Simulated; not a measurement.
**Na2MgFeF7: paramagnetic NMR shifts**

Aim: the shifts that the unpaired electrons of Fe give to the NMR lines of 23Na, 19F and 25Mg in Na2MgFeF7 at 330 K.

Main program and level: unnamed code; DFT, PBEsol+U, plane-wave PAW, default files (PAW set soft_2), collinear spin, scalar-relativistic.

### 1. Set-up

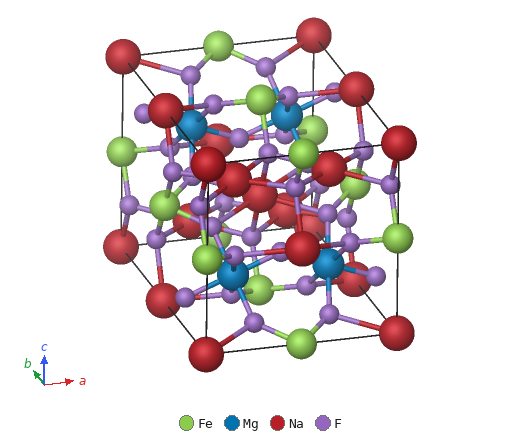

The cell as given, slightly off an axis (iron green, magnesium blue, sodium red, fluorine purple). This picture shows the conventional cell, with its axes. Some periodic images of atoms are drawn too.

The cell is a computed entry of the Materials Project; it need not be the form that is stable at ambient conditions. The atoms were relaxed beforehand at this level of theory at fixed cell, with all moments parallel.

### 2. The ferromagnetic state

With all Fe moments parallel, the spin density at each nucleus is that of the fully magnetised paramagnet. A Hubbard U holds the open shell closer to the ion than the plain functional does, which changes how much spin reaches the ligands.

File input.yaml:

```yaml
crystal:
  lattice:
    - [-3.639838, 5.220536, 3.763151]
    - [3.639838, -5.220536, 3.763151]
    - [3.639838, 5.220536, -3.763151]
  atoms:
    - { symbol: Fe, position: [0.0, 0.5, 0.5], spin: 5.0 }
    - { symbol: Fe, position: [0.5, 0.5, 0.0], spin: 5.0 }
    - { symbol: Mg, position: [0.5, 0.5, 0.5] }
    - { symbol: Mg, position: [0.5, 0.0, 0.0] }
    - { symbol: Na, position: [0.0, 0.0, 0.5] }
    - { symbol: Na, position: [0.0, 0.5, 0.0] }
    - { symbol: Na, position: [0.5, 0.0, 0.5] }
    - { symbol: Na, position: [0.0, 0.0, 0.0] }
    - { symbol: F, position: [0.4076891985, 0.1576891985, 0.25] }
    - { symbol: F, position: [0.8628386853, 0.2710032567, 0.5918354286] }
    - { symbol: F, position: [0.1791678282, 0.2710032567, 0.9081645714] }
    - { symbol: F, position: [0.5923108015, 0.8423108015, 0.75] }
    - { symbol: F, position: [0.4518481631, 0.3706676601, 0.6871239766] }
    - { symbol: F, position: [0.1835436836, 0.7647241865, 0.8128760234] }
    - { symbol: F, position: [0.1835436836, 0.3706676601, 0.418819497] }
    - { symbol: F, position: [0.4518481631, 0.7647241865, 0.081180503] }
    - { symbol: F, position: [0.5481518369, 0.2352758135, 0.918819497] }
    - { symbol: F, position: [0.8164563164, 0.6293323399, 0.581180503] }
    - { symbol: F, position: [0.8164563164, 0.2352758135, 0.1871239766] }
    - { symbol: F, position: [0.5481518369, 0.6293323399, 0.3128760234] }
    - { symbol: F, position: [0.1371613147, 0.7289967433, 0.4081645714] }
    - { symbol: F, position: [0.8208321718, 0.7289967433, 0.0918354286] }
magnetization:
  spin_polarized: true
kpoints:
  mp_grid: { grid: [5, 5, 5] }
scf:
  lower_state_search: "off"
  occupations: { method: fermi_dirac, width: 0.02 }
hamiltonian:
  xc: pbesol
  hubbard: [{ species: Fe, l: d, u_eff: 4 }]
output:
  efg:
    contact_densities: true
    quadrupole_moments_barn: { Mg: 0.1994, Na: 0.104 }
  forces: false
  write_density: true
  write_potential: true
  elf: true
  volumetric_format: npy
```

Started as:

```bash
$ dft run input.yaml --threads 4 --pin off --max-ram 16384MiB --backend cpu --events-out ev --progress --plain --runs-dir out
```

Numbers of over 12 decimals in the logs are rounded to 6 here.

Log:

```text
[a pick of lines, long numbers rounded; other set-up, energy and force rows are left out]
Functional definition: PBEsol
Crystal: 22 atoms, lattice volume = 286.028 Å³
Basis set: ecut = 420 eV, 5625 PW (Γ)
Symmetry: 8 space group operations
Magnetic group: BNS 74.554 (UNI 652), of the structure as read, at distance tolerance 6.6e-5 Å
k-points: 27 of 125
Functional: x = pbesol(κ = 0.804, μ = 0.123457), c = pbesol(β = 0.046)
SCF iter   1: F=—  HF=-29883.071862 eV  |F-HF|=—  |Δ(HF+E_count)|=         —  Δρ=3.10e-1 (↑1.00e-1 ↓3.10e-1)  dr2=4.11e2  dr2_m=4.50e1  M=3.344 μB ∫|m|=4.218 μB  β_m=0.30  ethr=3.10e-3  ⟨swp⟩=6.0  Hψ=24206  notcnv=0  defer=36
preconditioner: auto → Kerker (q_TF=auto, 2.539 Å⁻¹)  [metal: Δε(μ)=0.002 eV  Ē_g=15.252 eV  σ=0.020 eV  W_gap=0.02  n_scr=64 (ndim 8)  ℏωp=24.3 eV  f_vac=0.054  D(μ)=34.34/eV (n_scr^D=518)]
SCF iter   2: F=—  HF=-29857.559055 eV  |F-HF|=—  |Δ(HF+E_count)|=    2.55e1  Δρ=8.61e-2 (↑4.56e-2 ↓8.61e-2)  dr2=2.75e1  dr2_m=3.16e0  M=10.000 μB ∫|m|=10.013 μB  β_m=1.00  ethr=3.10e-3  ⟨swp⟩=4.0  Hψ=18191  notcnv=0  defer=939
preconditioner: auto → Resta (q_TF=auto, 2.539 Å⁻¹)  ε∞=3.2  [insulator: Δε(μ)=2.554 eV  Ē_g=16.424 eV  σ=0.020 eV  W_gap=1.00  n_scr=64 (ndim 8)  ℏωp=24.3 eV  f_vac=0.058  D(μ)=0.00/eV (n_scr^D=0)  ε∞_Penn≈3.2]
SCF iter   3: F=—  HF=-29851.577370 eV  |F-HF|=—  |Δ(HF+E_count)|=    5.98e0  Δρ=3.85e-2 (↑3.24e-2 ↓3.85e-2)  dr2=1.19e1  dr2_m=5.21e-2  M=10.000 μB ∫|m|=10.020 μB  β_m=1.00  ethr=3.10e-3  ⟨swp⟩=3.0  Hψ=13271  notcnv=0  defer=975
SCF iter   4: F=—  HF=-29850.772605 eV  |F-HF|=—  |Δ(HF+E_count)|=   8.05e-1  Δρ=2.58e-2 (↑1.76e-2 ↓2.58e-2)  dr2=3.09e0  dr2_m=1.95e-1  M=10.000 μB ∫|m|=10.010 μB  β_m=0.30  ethr=3.10e-3  ⟨swp⟩=3.5  Hψ=15005  notcnv=0  defer=1026
SCF iter   5: F=—  HF=-29850.231462 eV  |F-HF|=—  |Δ(HF+E_count)|=   5.41e-1  Δρ=6.98e-3 (↑6.98e-3 ↓6.27e-3)  dr2=5.72e-1  dr2_m=2.42e-2  M=10.000 μB ∫|m|=10.025 μB  β_m=0.35  ethr=1.66e-3  ⟨swp⟩=2.5  Hψ=13038  notcnv=0  defer=1024
SCF iter   6: F=—  HF=-29850.432769 eV  |F-HF|=—  |Δ(HF+E_count)|=   2.01e-1  Δρ=4.68e-3 (↑4.56e-3 ↓4.68e-3)  dr2=3.27e-1  dr2_m=1.12e-2  M=10.000 μB ∫|m|=10.028 μB  β_m=0.68  ethr=3.07e-4  ⟨swp⟩=2.0  Hψ=6854  notcnv=0  defer=1024
SCF iter   7: F=—  HF=-29850.571665 eV  |F-HF|=—  |Δ(HF+E_count)|=   1.39e-1  Δρ=1.81e-3 (↑1.81e-3 ↓1.49e-3)  dr2=2.29e-2  dr2_m=6.22e-4  M=10.000 μB ∫|m|=10.038 μB  β_m=0.67  ethr=1.76e-4  ⟨swp⟩=3.1  Hψ=11175  notcnv=0  defer=1024
SCF iter   8: F=—  HF=-29850.571341 eV  |F-HF|=—  |Δ(HF+E_count)|=   3.24e-4  Δρ=1.09e-3 (↑5.60e-4 ↓1.09e-3)  dr2=7.08e-3  dr2_m=3.65e-4  M=10.000 μB ∫|m|=10.040 μB  β_m=0.84  ethr=1.23e-5  ⟨swp⟩=2.0  Hψ=10233  notcnv=0  defer=1026
SCF iter   9: F=—  HF=-29850.572951 eV  |F-HF|=—  |Δ(HF+E_count)|=   1.61e-3  Δρ=4.93e-4 (↑4.02e-4 ↓4.93e-4)  dr2=1.37e-3  dr2_m=4.23e-5  M=10.000 μB ∫|m|=10.042 μB  β_m=0.71  ethr=3.81e-6  ⟨swp⟩=2.0  Hψ=9019  notcnv=0  defer=1026
SCF iter  10: F=—  HF=-29850.572742 eV  |F-HF|=—  |Δ(HF+E_count)|=   2.09e-4  Δρ=1.12e-4 (↑8.00e-5 ↓1.12e-4)  dr2=6.19e-5  dr2_m=7.66e-6  M=10.000 μB ∫|m|=10.042 μB  β_m=0.76  ethr=7.39e-7  ⟨swp⟩=2.0  Hψ=9216  notcnv=0  defer=1026
SCF iter  11: F=—  HF=-29850.572598 eV  |F-HF|=—  |Δ(HF+E_count)|=   1.45e-4  Δρ=4.99e-5 (↑4.93e-5 ↓4.99e-5)  dr2=1.57e-5  dr2_m=8.98e-7  M=10.000 μB ∫|m|=10.042 μB  β_m=0.88  ethr=3.33e-8  ⟨swp⟩=2.0  Hψ=10476  notcnv=0  defer=1026
SCF iter  12: F=—  HF=-29850.572612 eV  |F-HF|=—  |Δ(HF+E_count)|=   1.47e-5  Δρ=3.21e-5 (↑2.74e-5 ↓3.21e-5)  dr2=5.79e-6  dr2_m=1.39e-7  M=10.000 μB ∫|m|=10.042 μB  β_m=0.75  ethr=8.45e-9  ⟨swp⟩=2.2  Hψ=8770  notcnv=0  defer=1026
SCF iter  13: F=—  HF=-29850.572613 eV  |F-HF|=—  |Δ(HF+E_count)|=   2.84e-7  Δρ=7.54e-6 (↑7.26e-6 ↓7.54e-6)  dr2=4.35e-7  dr2_m=1.70e-8  M=10.000 μB ∫|m|=10.042 μB  β_m=0.72  ethr=3.12e-9  ⟨swp⟩=2.0  Hψ=10368  notcnv=0  defer=1026
iter 14 met the thresholds in force, and the SCF goes on: an eigenvalue changes by 0.17 meV, over its tolerance of 0.07 meV (output.eigenvalues, Limitations)
SCF iter  14: F=-29850.572613 eV  HF=-29850.572613 eV  |F-HF|=8.96e-8  |Δ(HF+E_count)|=   3.84e-7  Δρ=2.28e-6 (↑2.28e-6 ↓1.81e-6)  dr2=4.86e-8  dr2_m=2.04e-9  M=10.000 μB ∫|m|=10.042 μB  β_m=0.77  ethr=5.38e-11  ⟨swp⟩=11.8  Hψ=31236  notcnv=0
iter 15 met the thresholds in force, and the SCF goes on: an eigenvalue changes by 0.07 meV, over its tolerance of 0.06 meV (output.eigenvalues, Limitations)
SCF iter  15: F=-29850.572613 eV  HF=-29850.572613 eV  |F-HF|=1.22e-8  |Δ(HF+E_count)|=   9.30e-8  Δρ=1.10e-6 (↑8.52e-7 ↓1.10e-6)  dr2=1.07e-8  dr2_m=4.89e-10  M=10.000 μB ∫|m|=10.042 μB  β_m=1.00  ethr=2.62e-11  ⟨swp⟩=1.8  Hψ=18503  notcnv=0
SCF iter  16: F=-29850.572613 eV  HF=-29850.572613 eV  |F-HF|=1.64e-8  |Δ(HF+E_count)|=   2.12e-8  Δρ=1.59e-6 (↑1.24e-6 ↓1.59e-6)  dr2=1.70e-8  dr2_m=2.07e-10  M=10.000 μB ∫|m|=10.042 μB  ethr=5.73e-12  ⟨swp⟩=1.8  Hψ=19328  notcnv=0
SCF 1 converged in 16 iterations: F = -29850.572613 eV  dr2 = 1.70e-8
SCF converged after 16 iterations
an eigenvalue changed by more than its tolerance at an iteration that met the thresholds in force, so the SCF went on 2 times, its first undamped step at iteration 15: the last check found none over its tolerance
Magnetization: 10.0000 μB (98.0000 up, 88.0000 down)
[...]
atom   3  Mg V_zz =    -1.149532   η = 0.0239   by run symmetry: allowed   C_q = -5.5424 MHz
            electrostatic potential = -1099.530542 V   contact ρ = 7761.012954 e/Å³   contact ρ_s (e/Å³): all electrons +0.086474, valence +0.085261
  atom   4  Mg V_zz =    -1.149532   η = 0.0239   by run symmetry: allowed   C_q = -5.5424 MHz
            electrostatic potential = -1099.530542 V   contact ρ = 7761.012954 e/Å³   contact ρ_s (e/Å³): all electrons +0.086474, valence +0.085261
  atom   5  Na V_zz =    +0.820091   η = 0.1017   by run symmetry: allowed   C_q = +2.0623 MHz
            electrostatic potential = -975.888715 V   contact ρ = 5875.273027 e/Å³   contact ρ_s (e/Å³): all electrons +0.025568, valence +0.024469
  atom   6  Na V_zz =    +0.820091   η = 0.1017   by run symmetry: allowed   C_q = +2.0623 MHz
            electrostatic potential = -975.888715 V   contact ρ = 5875.273027 e/Å³   contact ρ_s (e/Å³): all electrons +0.025568, valence +0.024469
  atom   7  Na V_zz =    -1.185988   η = 0.4523   by run symmetry: allowed   C_q = -2.9824 MHz
            electrostatic potential = -976.399699 V   contact ρ = 5875.468632 e/Å³   contact ρ_s (e/Å³): all electrons +0.029382, valence +0.028780
  atom   8  Na V_zz =    -1.185988   η = 0.4523   by run symmetry: allowed   C_q = -2.9824 MHz
            electrostatic potential = -976.399699 V   contact ρ = 5875.468632 e/Å³   contact ρ_s (e/Å³): all electrons +0.029382, valence +0.028780
  atom   9  F  V_zz =    +3.321650   η = 0.1751   by run symmetry: allowed
            electrostatic potential = -735.294414 V   contact ρ = 3108.132552 e/Å³   contact ρ_s (e/Å³): all electrons +0.041897, valence +0.054006
  atom  10  F  V_zz =    +6.653463   η = 0.0609   by run symmetry: allowed
            electrostatic potential = -734.655918 V   contact ρ = 3109.143583 e/Å³   contact ρ_s (e/Å³): all electrons +0.424905, valence +0.626571
  atom  11  F  V_zz =    +6.653463   η = 0.0609   by run symmetry: allowed
            electrostatic potential = -734.655918 V   contact ρ = 3109.143583 e/Å³   contact ρ_s (e/Å³): all electrons +0.424905, valence +0.626571
  atom  12  F  V_zz =    +3.321650   η = 0.1751   by run symmetry: allowed
            electrostatic potential = -735.294414 V   contact ρ = 3108.132552 e/Å³   contact ρ_s (e/Å³): all electrons +0.041897, valence +0.054006
  atom  13  F  V_zz =    +6.886824   η = 0.3143   by run symmetry: allowed
            electrostatic potential = -734.406723 V   contact ρ = 3108.890304 e/Å³   contact ρ_s (e/Å³): all electrons +0.471765, valence +0.669262
  atom  14  F  V_zz =    +6.886824   η = 0.3143   by run symmetry: allowed
            electrostatic potential = -734.406723 V   contact ρ = 3108.890304 e/Å³   contact ρ_s (e/Å³): all electrons +0.471765, valence +0.669262
  atom  15  F  V_zz =    +6.886824   η = 0.3143   by run symmetry: allowed
            electrostatic potential = -734.406723 V   contact ρ = 3108.890304 e/Å³   contact ρ_s (e/Å³): all electrons +0.471765, valence +0.669262
  atom  16  F  V_zz =    +6.886824   η = 0.3143   by run symmetry: allowed
            electrostatic potential = -734.406723 V   contact ρ = 3108.890304 e/Å³   contact ρ_s (e/Å³): all electrons +0.471765, valence +0.669262
  atom  17  F  V_zz =    +6.886824   η = 0.3143   by run symmetry: allowed
            electrostatic potential = -734.406723 V   contact ρ = 3108.890304 e/Å³   contact ρ_s (e/Å³): all electrons +0.471765, valence +0.669262
  atom  18  F  V_zz =    +6.886824   η = 0.3143   by run symmetry: allowed
            electrostatic potential = -734.406723 V   contact ρ = 3108.890304 e/Å³   contact ρ_s (e/Å³): all electrons +0.471765, valence +0.669262
  atom  19  F  V_zz =    +6.886824   η = 0.3143   by run symmetry: allowed
            electrostatic potential = -734.406723 V   contact ρ = 3108.890304 e/Å³   contact ρ_s (e/Å³): all electrons +0.471765, valence +0.669262
  atom  20  F  V_zz =    +6.886824   η = 0.3143   by run symmetry: allowed
            electrostatic potential = -734.406723 V   contact ρ = 3108.890304 e/Å³   contact ρ_s (e/Å³): all electrons +0.471765, valence +0.669262
  atom  21  F  V_zz =    +6.653463   η = 0.0609   by run symmetry: allowed
            electrostatic potential = -734.655918 V   contact ρ = 3109.143583 e/Å³   contact ρ_s (e/Å³): all electrons +0.424905, valence +0.626571
  atom  22  F  V_zz =    +6.653463   η = 0.0609   by run symmetry: allowed
            electrostatic potential = -734.655918 V   contact ρ = 3109.143583 e/Å³   contact ρ_s (e/Å³): all electrons +0.424905, valence +0.626571
--- Band table (eV; the first three rows and the last of 54) ---
  k-point 0 ↑: bands = ["-88.4228", "-88.4228", "-68.8641", "-68.8639", "-54.5369", "-54.5369", "-54.4868", "-54.4868", "-54.4618", "-54.4618", "-46.2662", "-46.2651", "-45.8080", "-45.8079", "-35.8395", "-35.8387", "-35.8385", "-35.8382", "-35.8067", "-35.7930", "-19.3079", "-19.0426", "-18.9551", "-18.8992", "-18.8845", "-18.8367", "-18.8213", "-18.7413", "-18.7364", "-18.6842", "-18.5063", "-18.4722", "-18.3544",  [...]
  k-point 1 ↑: bands = ["-88.4228", "-88.4228", "-68.8641", "-68.8639", "-54.5369", "-54.5369", "-54.4868", "-54.4868", "-54.4618", "-54.4618", "-46.2660", "-46.2652", "-45.8080", "-45.8079", "-35.8394", "-35.8387", "-35.8386", "-35.8383", "-35.8054", "-35.7943", "-19.2895", "-19.0850", "-18.9607", "-18.9015", "-18.8572", "-18.8261", "-18.8152", "-18.7460", "-18.7257", "-18.6744", "-18.5472", "-18.5122", "-18.3493",  [...]
  k-point 2 ↑: bands = ["-88.4228", "-88.4228", "-68.8640", "-68.8640", "-54.5369", "-54.5369", "-54.4868", "-54.4868", "-54.4618", "-54.4618", "-46.2658", "-46.2655", "-45.8080", "-45.8079", "-35.8391", "-35.8388", "-35.8386", "-35.8384", "-35.8020", "-35.7977", "-19.2383", "-19.1644", "-18.9500", "-18.9218", "-18.8337", "-18.8295", "-18.7739", "-18.7513", "-18.6948", "-18.6607", "-18.6041", "-18.5764", "-18.3471",  [...]
  k-point 26 ↓: bands = ["-83.2561", "-83.2561", "-68.8617", "-68.8616", "-49.4857", "-49.4857", "-49.4324", "-49.4324", "-49.4185", "-49.4185", "-46.2651", "-46.2643", "-45.8068", "-45.8068", "-35.8358", "-35.8352", "-35.8349", "-35.8348", "-35.8034", "-35.7925", "-18.9970", "-18.9770", "-18.8203", "-18.8126", "-18.6346", "-18.5969", "-18.5676", "-18.5615", "-18.5224", "-18.5055", "-18.4762", "-18.4515", "-18.3409", [...]
Occupation matrices written to <dir>
[key lines of the parts left out:]
Free energy (F): -29850.572613 eV
Fermi energy:    3.352908 eV
```

It took 76 s on 4 threads of Arm Neoverse V1, shared host; peak memory 2.1 GiB.

The cell holds 10.00 μB on 2 Fe, so S = 2.50. The contact field is B = (2μ₀/3) μB ρ_s, 7.769 T for 1 e/Å³, and A_iso = γB/(2πS) sums over all ions. The valence part leaves out the polarisation of the shells that the files keep in the core (H has none; for Li and Na most or all inner electrons count as valence):

```csv
site,atom,atoms in cell,links to Fe,field (T),valence part (T),A_iso (MHz)
Na(1),5,2,4 Fe through links of 101° (4) and 112° (4),0.199,0.190,0.895
Na(2),7,2,4 Fe through links of 107° (4) and 126° (2),0.228,0.224,1.03
F(1),9,2,no Fe within 3.2 Å,0.326,0.420,5.22
F(2),10,4,bonded to 1 Fe at 1.97 Å,3.30,4.87,52.9
F(3),13,8,bonded to 1 Fe at 1.94 Å,3.67,5.20,58.8
Mg,3,2,4 Fe through links of 139° (4),0.672,0.662,-0.701
```

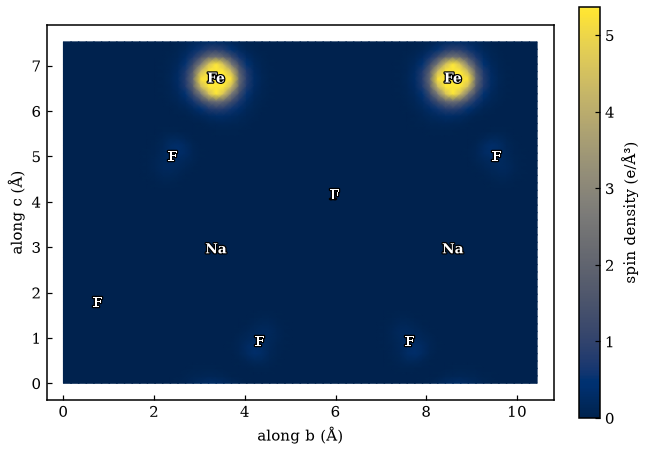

Spin density in the bc plane of the conventional cell at fractional x = 0.000, with atoms of Fe and Na and F within 0.2 Å of it. The map starts off the cell's origin, so that atoms lie inside it.

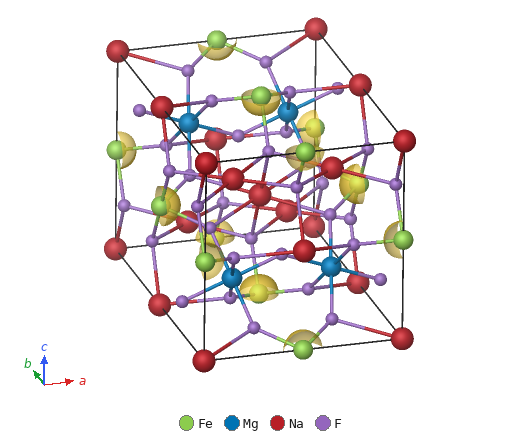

Surface of spin density = 0.68 e/Å³, which holds about 70 % of the integral of its size.

(Continued in part 2 of 2.)

[Logs are printed without paths, hosts, clocks, repeated set-up lines and the standing remarks that a program may print on its own settings, such as how far it seeks lower states.]

[Hosts, paths, dates, database ids (printed as entryN), source tags and the programs' standing remarks are cut or masked in the printed files.]
